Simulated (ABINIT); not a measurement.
Cs2KYF6 (Fm-3m), treated twice.

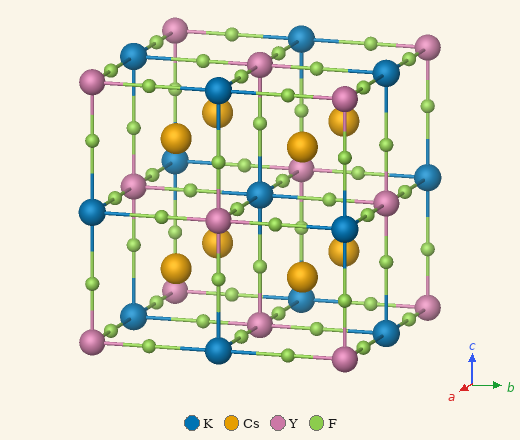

The structure (potassium blue, caesium orange, yttrium pink, fluorine green). Some periodic images of atoms are drawn too.

```
K Cs Y F
1.0
     0.00000    4.72250    4.72250
     4.72250    0.00000    4.72250
     4.72250    4.72250    0.00000
K Cs Y F
1 2 1 6
Direct
  0.50000 0.50000 0.50000
  0.25000 0.25000 0.25000
  0.75000 0.75000 0.75000
  0.00000 0.00000 0.00000
  0.77500 0.22500 0.22500
  0.22500 0.77500 0.22500
  0.22500 0.77500 0.77500
  0.77500 0.22500 0.77500
  0.22500 0.22500 0.77500
  0.77500 0.77500 0.22500
```

The cell and positions come from the Crystallography Open Database and are kept as given unless a step says otherwise. Spin-orbit coupling is left out unless a run names it.

The first (ABINIT, G0W0 on PBEsol, norm-conserving files, 2×2×2 mesh, 235 bands, screening to 130.6 eV, Godby-Needs plasmon pole) moved the gap on the mesh from 6.59 eV to 9.65 eV.

Q: What gap does the second give (ABINIT, evGW on PBEsol, norm-conserving files, 2×2×2 mesh, 235 bands, screening to 130.6 eV, Godby-Needs plasmon pole, carried to self-consistency)?

10.97 eV, that is +1.33 eV from the first. Updating W too weakens the screening and widens the gap further.

The 2×2×2 mesh is coarse for this cell, which bears on the long-range parts of exchange and screening.

In the updated screening the q = 0 part is built from Kohn-Sham bands under a rigid shift, the other q from the quasiparticle levels.

Measured cost of this study's runs, whether or not they are used above (ABINIT, PBEsol, Cs2KYF6, 10 atoms, cutoff 36 Ha), on shared hosts:

| run | k-mesh | bands | screening cutoff | frequencies | hardware | runs | wall time |
| --- | --- | --- | --- | --- | --- | --- | --- |
| SCF | 4×4×4 | – | – | – | 4 MPI ranks of Arm Neoverse V1 | 1 | 2 min |
| states at fixed density | 2×2×2 | 257 | – | – | 3 MPI ranks of Arm Neoverse V1 | 1 | 5 min |
| screening | 2×2×2 | 235 | 4.8 Ha | plasmon pole | 4 MPI ranks of Arm Neoverse V1 | 1 | 4 min |
| G0W0 self-energy | 2×2×2 | 235 | 4.8 Ha | plasmon pole | 4 MPI ranks of Arm Neoverse V1 | 1 | 36 s |
| screening, one cycle | 2×2×2 | 235 | 4.8 Ha | plasmon pole | 4 MPI ranks of Arm Neoverse V1 | 8 | 58 s to 2.4 min each |
| evGW self-energy, one cycle | 2×2×2 | 235 | 4.8 Ha | plasmon pole | 4 MPI ranks of Arm Neoverse V1 | 4 | 13 min each |

Each time is that of one step. Some steps read the files of earlier runs, which need not all be listed here.

[Paths, hosts, dates, memory and timing lines, banners, echoed tables and standing remarks are left out of the program output.]

[Logs are printed without paths, hosts, clocks, repeated set-up lines and the standing remarks that a program may print on its own settings, such as how far it seeks lower states.]

[Runs of the session that timed out or met a known fault of the program may be left out.]

[Hosts, paths, dates, database ids (printed as entryN), source tags and the programs' standing remarks are cut or masked in the printed files.]

[G0W0 gaps are taken among the corrected bands and points alone; a level outside them can change the order at an edge.]

[Where the unnamed code stands beside ABINIT at settings called matched, ABINIT's density can come from a denser mesh and the files from another edition; pairs whose starting gaps differed by over 0.03 eV were left out, so agreement reads better than it is.]
